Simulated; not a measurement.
# Structure of Sn₂Bi₂O₇

Sn₂Bi₂O₇ in the cubic space group Fd3̄m, a = 10.624 Å. Cell and atoms were relaxed with r²SCAN.

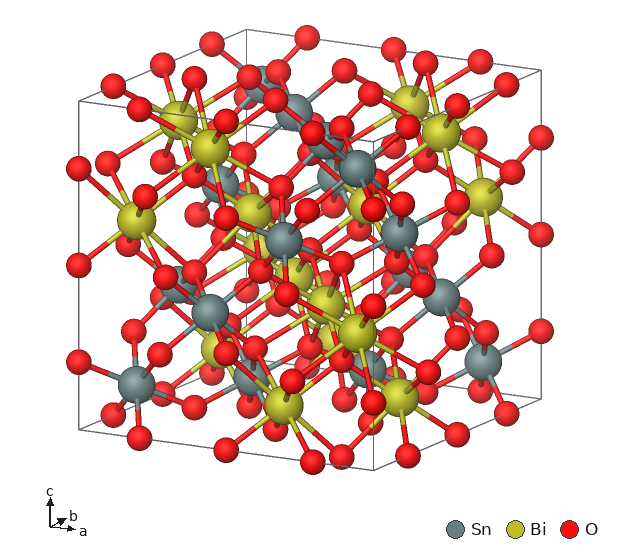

The frame is the conventional cell. Atoms beyond the cell are drawn where they complete the neighbours of those inside.

## Exercises

1. By how many O atoms is Sn surrounded, and in which shape?
2. How many O atoms surround each Bi, and how far away?

## Answers

1. Six O, at the corners of a distorted octahedron, 2.07 Å away.
2. Eight O, two at 2.30 Å and six at 2.60 Å.

The structure is taken as given: this run doesn't tell whether it is the form that the compound takes at room conditions.

Run time: 46 s on 4 threads of Arm Neoverse V1, shared host (cell relaxation, r2SCAN, Sn2Bi2O7, 22 atoms, k-mesh 5×5×5, cutoff 500 eV).
